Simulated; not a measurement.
## SiO$_{2}$: single-point calculation

System: SiO$_{2}$ (Ima2, 12 atoms in the cell).
Method: DFT r2SCAN, scalar-relativistic, plane waves, PAW, no spin polarisation.

The structure derives from a Materials Project entry.

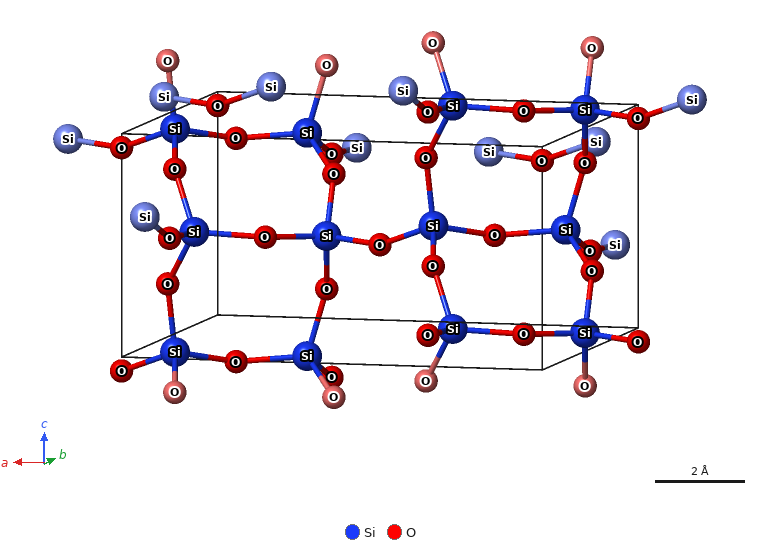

Fig. 1: The input geometry (ball-and-stick view of the cell 2 times as large as that of the calculation, set on its symmetry axes, seen at an oblique angle; neighbours outside the cell are drawn fainter). An atom can appear more than once, as a periodic image.

**Key numbers**

```tsv
quantity	value
outcome	converged
space group (tolerance 0.01 Å)	Ima2 (46)
electrons treated	64
free energy	−7120.1832 eV
Fermi energy	2.301 eV
gap on the k-point mesh	6.45 eV
pressure	−0.04 GPa
largest force (length of the vector)	0.056 eV/Å
hardware	2 threads of Arm Neoverse V2, 24 GiB of memory available, shared host
wall time	18 s (CPU time 36 s)
peak memory	1.1 GiB
```

**Input file**
```yaml
crystal:
  lattice:
    - [-4.9393256506, 4.2581887039, 2.5507244675]
    - [4.9393256506, -4.2581887039, 2.5507244675]
    - [4.9393256506, 4.2581887039, -2.5507244675]
  atoms:
    - { symbol: Si, position: [0.85093399, 0.59335485, 0.44359763] }
    - { symbol: Si, position: [0.14975722, 0.40733636, 0.55640237] }
    - { symbol: Si, position: [0.85093399, 0.90733636, 0.75757914] }
    - { symbol: Si, position: [0.14975722, 0.09335485, 0.24242086] }
    - { symbol: O, position: [0.9217649, 0.77000366, 0.27379843] }
    - { symbol: O, position: [0.06231258, 0.06231258, 0.0] }
    - { symbol: O, position: [0.49620523, 0.27000366, 0.34823876] }
    - { symbol: O, position: [0.49620523, 0.64796647, 0.72620157] }
    - { symbol: O, position: [0.12248463, 0.27444506, 0.34803957] }
    - { symbol: O, position: [0.92640549, 0.77444506, 0.65196043] }
    - { symbol: O, position: [0.06231258, 0.56231258, 0.5] }
    - { symbol: O, position: [0.9217649, 0.14796647, 0.65176124] }
basis:
  ecutwfc: 500
kpoints:
  mp_grid: { grid: [4, 4, 4] }
hamiltonian:
  xc: r2scan
scf:
  occupations: { method: gaussian, width: 0.1 }
output:
  forces: true
  stress: true
  eigenvalues: true
```

Run as:
```bash
dft run input.yaml --threads 2 --pin off --max-ram 5120MiB --backend cpu --events-out ev --progress --plain --runs-dir out
```

**Log**
```
Engine: dft, aarch64-unknown-linux-gnu
Pseudopotentials: kind: paw
Pseudopotential: Si, paw, valence charge 4, recommended cutoff 500 eV (meta_gga), Si.paw
Pseudopotential: O, paw, valence charge 6, recommended cutoff 500 eV (meta_gga), O.paw
Functional definition: r2SCAN
  parameter k0 = 0.174
  parameter k1 = 0.065
  parameter a1 = 4.9479
  exchange = r2scan_x(k0 = k0, k1 = k1, a1 = a1)
  correlation = r2scan_c
Crystal: 12 atoms, lattice volume = 214.593 Å³
Basis set: ecut = 500 eV, 5461 PW (Γ), exchange–correlation on 216×216×216 points (64 copies of the dense FFT grid, shifted against one another)
Bands: 44, of which v1, the nominal top of the filled ones, is band 32 counted from 1 (31 counted from 0)
Symmetry: 4 space group operations
Space group: Ima2 (ITA 46), of the structure as read, at distance tolerance 6.0e-5 Å
k-points: 18 of 64 (time reversal used)
Non-local potential: Si, projectors of the file, l = 0: 2, l = 1: 2, l = 2: 2
Non-local potential: O, projectors of the file, l = 0: 2, l = 1: 2, l = 2: 1
PAW form: soft (Blöchl's): semilocal exchange-correlation on the pseudo side does not see the compensation charge
PAW frozen core: Si, regenerated for the run's functional (the file was generated under x = pbe(κ = 0.804, μ = 0.2195149727645171), c = pbe(β = 0.06672455060314922))
PAW frozen core: O, regenerated for the run's functional (the file was generated under x = pbe(κ = 0.804, μ = 0.2195149727645171), c = pbe(β = 0.06672455060314922))
PAW one-centre angular grid: Si, 302 points (default); XC on 160 Gauss nodes
PAW one-centre angular grid: O, 302 points (default); XC on 160 Gauss nodes
Initial density: superposition of atomic densities (neutral atoms: chi_scale 0, normalization atom), corrected by the library's trained network
Initial wavefunctions: pseudopotential atomic-orbital guess
Functional: x = r2scan, c = r2scan; τ floored in thin density (d = 2e-4 eV/Å³)
SCF iter   1: F=—  HF=-7119.845591 eV  |F-HF|=—  |Δ(HF+E_count)|=         —  Δρ=6.23e-3  dr2=8.33e-2  dr2_τ=1.06e0  ethr=1.77e-3  ⟨swp⟩=7.8  Hψ=4345  notcnv=0  defer=11
preconditioner: auto → Resta (q_TF=auto, 2.230 Å⁻¹)  ε∞=2.3  [insulator: Δε(μ)=6.561 eV  Ē_g=17.755 eV  σ=0.100 eV  W_gap=1.00  n_scr=40 (ndim 8)  ℏωp=20.3 eV  f_vac=0.357  D(μ)=0.00/eV (n_scr^D=0)  ε∞_Penn≈2.3  vacuum switching on, ρ_ref=2.3e-2 e/Å³]
SCF iter   2: F=—  HF=-7120.182545 eV  |F-HF|=—  |Δ(HF+E_count)|=   3.37e-1  Δρ=3.95e-3  dr2=2.06e-2  dr2_τ=1.97e-3  ethr=1.30e-4  ⟨swp⟩=2.5  Hψ=1662  notcnv=0  defer=91
SCF iter   3: F=—  HF=-7120.182990 eV  |F-HF|=—  |Δ(HF+E_count)|=   4.45e-4  Δρ=7.35e-4  dr2=8.91e-4  dr2_τ=2.40e-4  ethr=3.21e-5  ⟨swp⟩=2.1  Hψ=1246  notcnv=0  defer=37
automatic band count: iteration 3 solves 41 bands in place of 44: the levels show a gap, and the empty bands left out lie too high to hold charge; the band table lists the bands solved (type scf.n_extra_bands for more)
SCF iter   4: F=—  HF=-7120.183032 eV  |F-HF|=—  |Δ(HF+E_count)|=   4.20e-5  Δρ=2.48e-4  dr2=8.14e-5  dr2_τ=1.68e-5  ethr=1.39e-6  ⟨swp⟩=2.0  Hψ=1261  notcnv=0  defer=37
SCF iter   5: F=—  HF=-7120.183220 eV  |F-HF|=—  |Δ(HF+E_count)|=   1.88e-4  Δρ=7.27e-5  dr2=3.71e-6  dr2_τ=9.74e-7  ethr=1.27e-7  ⟨swp⟩=2.0  Hψ=1209  notcnv=0  defer=37
SCF iter   6: F=—  HF=-7120.183223 eV  |F-HF|=—  |Δ(HF+E_count)|=   3.68e-6  Δρ=1.84e-5  dr2=6.41e-7  dr2_τ=3.74e-8  ethr=5.80e-9  ⟨swp⟩=2.0  Hψ=1277  notcnv=0  defer=37
SCF iter   7: F=-7120.183223 eV  HF=-7120.183223 eV  |F-HF|=6.10e-9  |Δ(HF+E_count)|=   1.49e-7  Δρ=3.48e-6  dr2=1.68e-8  dr2_τ=2.26e-9  ethr=1.56e-10  ⟨swp⟩=10.4  Hψ=4131  notcnv=0
SCF 1 converged in 7 iterations: F = -7120.183223 eV  dr2 = 1.68e-8
  greatest PAW one-centre occupation: 0.869 electrons in one spin orbital (limit 2), on the O atom at site 11 (counted from 0), in its partial waves of l = 0
```

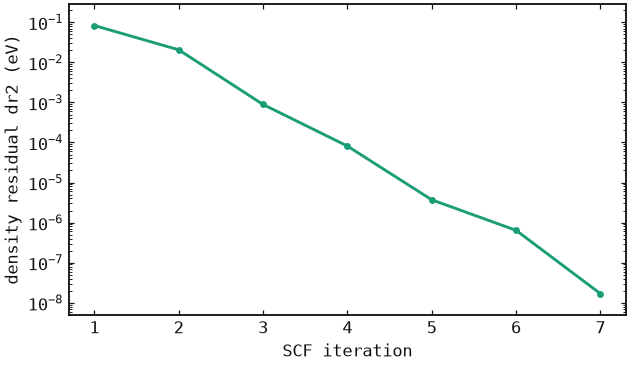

Fig. 2: Convergence of the self-consistent field: density residual dr2 against the SCF iteration. The residual falls at every step.

```
SCF converged after 7 iterations
Free energy (F): -7120.183223 eV
Harris-Foulkes:  -7120.183223 eV  (|F-HF|=6.10e-9)
Internal energy: -7120.183223 eV  (E = F + TS)
E sigma→0 (E₀):  -7120.183223 eV
Fermi energy:    2.300564 eV
--- Per-component energies (eV) ---
  E_band       = -515.605268
  E_kinetic    = 1620.737868
  E_local      = -5978.703815  (includes V_loc(G=0)·N_el)
  E_nonlocal   = 471.979559
  E_hartree    = 2340.545679
  E_xc         = -799.914784
  E_vxc        = -1059.390003  (∫ρ·V_xc dr)
  E_paw        = -3367.805255  (= ΣΔE_a)
  E_vpaw       = -318.482892  (= ΣTr[D̂ρ^β])
  E_aug_tail   = 0.008229  (compensation charges beyond the density's cutoff)
  E_vtau       = 67.154945  (kinetic-family band-sum trace: ∫τ·v_τ [+ j·A + Jᵃ·Aᵃ] dr)
  E_ewald      = -1406.469445
  E_core_change = -0.561259  (= ΣΔE_core)
  E_smearing   = -0.000000  (= −TS)
  E_closure    = -0.000000  (closes the sum)
  Σ components = -7120.183223   (vs F -7120.183223, Δ=0.00e0)
--- Forces (eV/Å), atoms counted from 1 ---
  atom   1  Si     0.03736204    -0.04067322     0.00652040
  atom   2  Si    -0.03736204     0.04067322     0.00652040
  atom   3  Si    -0.03736204    -0.04067322     0.00652040
  atom   4  Si     0.03736204     0.04067322     0.00652040
  atom   5  O     -0.01434003     0.00371134    -0.00428270
  atom   6  O     -0.00000000     0.00000000    -0.00108843
  atom   7  O     -0.01434003    -0.00371134    -0.00428270
  atom   8  O      0.01434003    -0.00371134    -0.00428270
  atom   9  O      0.00000000    -0.01269933    -0.00337904
  atom  10  O      0.00000000     0.01269933    -0.00337904
  atom  11  O      0.00000000    -0.00000000    -0.00108843
  atom  12  O      0.01434003     0.00371134    -0.00428270
  max |Σ_I F_I| component: 1.59e-5 eV/Å
--- Stress (GPa, compression-positive) ---
       -0.056971       0.000000       0.000000
        0.000000       0.025182       0.000000
        0.000000       0.000000      -0.091954
  P = ⅓ Tr σ = -0.0412 GPa (-0.412 kbar)
--- Band table (eV; the first three rows and the last of 18) ---
  k-point 0: bands = ["-21.2600", "-20.3298", "-19.8853", "-19.7847", "-19.2857", "-19.2145", "-19.2022", "-19.1907", "-9.4965", "-9.1375", "-8.6288", "-6.5805", "-6.4911", "-6.3118", "-6.2801", "-5.8483", "-4.3537", "-3.8799", "-3.4536", "-3.3115", "-2.9435", "-2.8225", "-2.8015", "-2.7225", "-2.2369", "-2.2322", "-1.9989", "-1.9967", "-1.8769", "-1.3898", "-1.2903", "-1.1704", "5.5258", "8.7230", "9.0380", "9.2777", "9.5221", "9.6849", "9.7481", "9.7747", "10.2802"]
  k-point 1: bands = ["-21.1946", "-20.5012", "-19.9428", "-19.6287", "-19.2649", "-19.2183", "-19.1977", "-19.1934", "-9.7617", "-9.1946", "-8.1803", "-6.6663", "-6.4211", "-6.3310", "-6.2503", "-5.9354", "-4.3165", "-3.8788", "-3.4704", "-3.2770", "-3.0102", "-2.9075", "-2.8182", "-2.7329", "-2.4416", "-2.2556", "-2.1088", "-2.0338", "-1.5469", "-1.3432", "-1.3232", "-1.0705", "5.8725", "7.9981", "9.0130", "9.3349", "9.4408", "9.5647", "9.8514", "10.1206", "10.2675"]
  k-point 2: bands = ["-21.0970", "-20.6810", "-19.9546", "-19.5497", "-19.2399", "-19.2148", "-19.2008", "-19.1926", "-9.9565", "-9.1920", "-7.8274", "-6.7859", "-6.3335", "-6.3329", "-6.1916", "-6.0843", "-4.2667", "-3.8843", "-3.4036", "-3.3389", "-3.1822", "-2.9269", "-2.7792", "-2.7632", "-2.5080", "-2.3604", "-2.1095", "-2.0689", "-1.4151", "-1.3395", "-1.2303", "-1.0133", "6.5811", "7.0368", "9.1637", "9.2306", "9.3021", "9.7065", "9.8728", "10.1341", "10.3920"]
  k-point 17: bands = ["-20.8605", "-20.8147", "-20.3421", "-19.2466", "-19.2379", "-19.2092", "-19.2046", "-19.1853", "-10.5044", "-8.4130", "-7.4541", "-7.3215", "-6.6862", "-6.2797", "-6.0856", "-5.8689", "-4.1986", "-3.9763", "-3.4964", "-3.4945", "-3.1359", "-2.9933", "-2.8842", "-2.6511", "-2.5121", "-2.4617", "-2.2193", "-2.0503", "-1.3887", "-1.3481", "-0.9533", "-0.9398", "7.4547", "7.6043", "7.9537", "8.1248", "9.2027", "9.4595", "10.0923", "10.5651", "10.6958"]
```

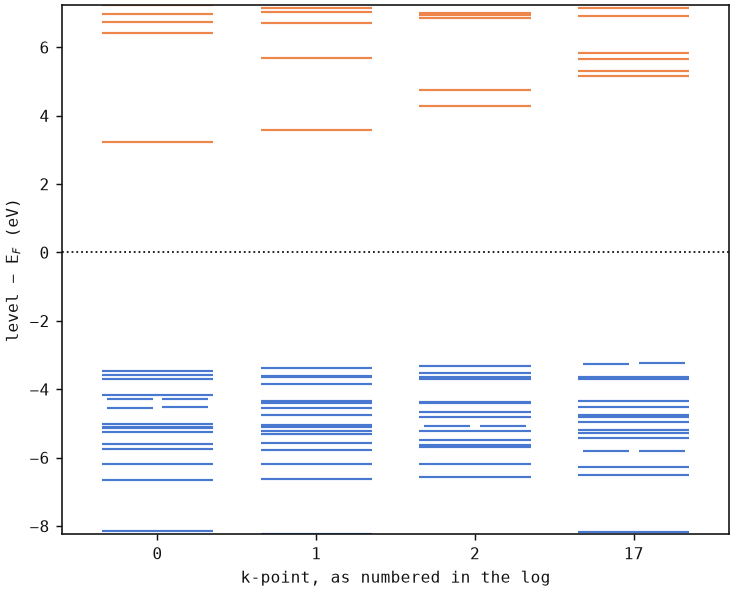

Fig. 3: Kohn–Sham levels near the Fermi level (dotted) at the few k-points that the log prints; levels within 0.02 eV of each other stand side by side. Among these points the highest filled and lowest empty levels are 6.47 eV apart, which is the gap on the mesh.
